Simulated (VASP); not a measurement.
# Electron bands of InSe, by element

InSe (space group P6₃/mmc, No. 194); a = 4.147 Å and c = 17.881 Å. Calculated in VASP with the r²SCAN functional (7 × 7 × 2 k-points). The size of the dots shows how much of each state lies on each element, as shares of the weight projected on atoms.

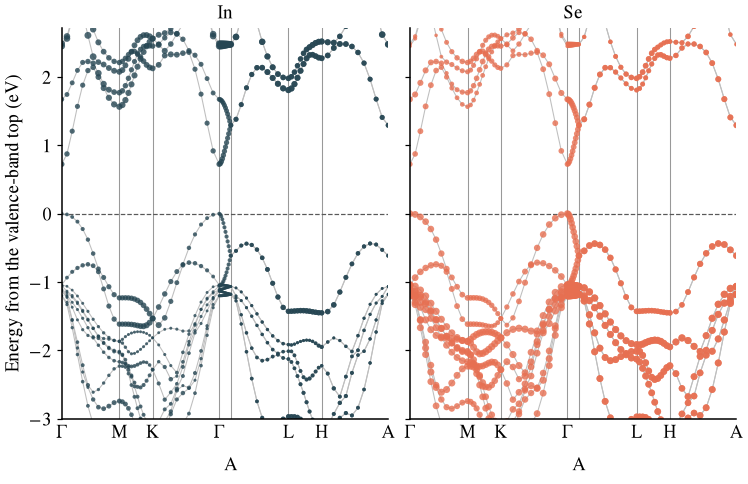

At the valence-band top, at Γ, 77 % of the weight lies on Se and 23 % on In. At the conduction-band bottom, at Γ, 51 % of the weight lies on In and 49 % on Se. Both band edges lie at Γ on this path. The smallest gap on the path, 0.72 eV, is a vertical one to within 0.01 eV. No spin–orbit coupling is included, which for In changes the bands noticeably. Whether InSe takes this structure at room conditions isn't tested here.

Run time: 6.4 min on 8 MPI ranks of Intel Xeon Platinum 8488C (Sapphire Rapids), shared host (VASP, SCF and bands, r2SCAN, InSe, 8 atoms, k-mesh 7×7×2, cutoff 400 eV).
